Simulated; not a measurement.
# X-ray emission from the valence band of InSe

InSe in the hexagonal space group P6̄m2, a = 4.047 Å and c = 18.052 Å. Calculated with the LDA functional (a plane-wave cutoff of 420 eV and 12 × 12 × 2 k-points); the density of states was taken on 12 × 12 × 4 k-points. Each emission line was made from the density of states around the emitting atom, broadened by 0.3 eV (Gaussian, full width), by the core hole's lifetime and by 0.08 eV more for each eV of depth, for the lifetime of the hole that is left in the band, without transition matrix elements; energies count from the valence-band top, not from the core level.

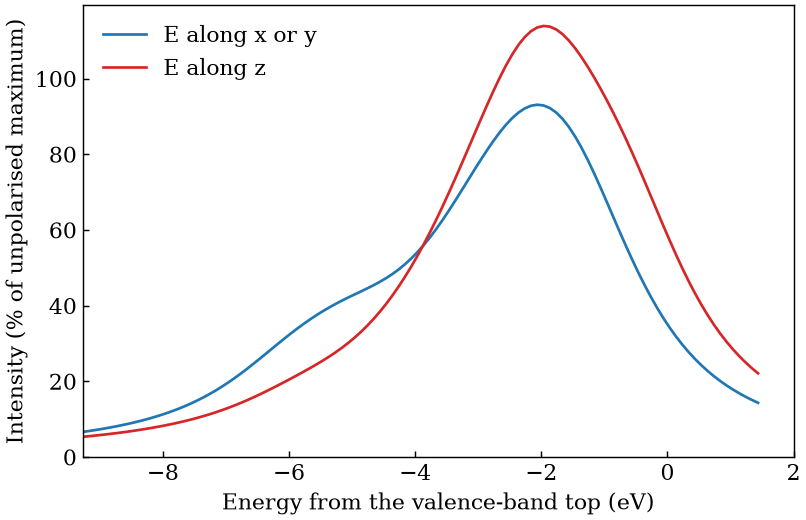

Peaks of over 60 % of a curve's maximum lie at −2.1 eV with E along x or y; −2.0 eV with E along z. The Se K-beta valence line shows p states of Se, and light polarised along an axis picks the p orbitals that point along it. The difference between the curves is the anisotropy of these orbitals in the crystal.

The run has no spin–orbit coupling, which matters for Se and In.

Measured cost: 57 s on 4 threads of Arm Neoverse V1, shared host (SCF and DOS, LDA, InSe, 8 atoms, k-mesh 12×12×2, cutoff 420 eV, dense mesh 12×12×4).
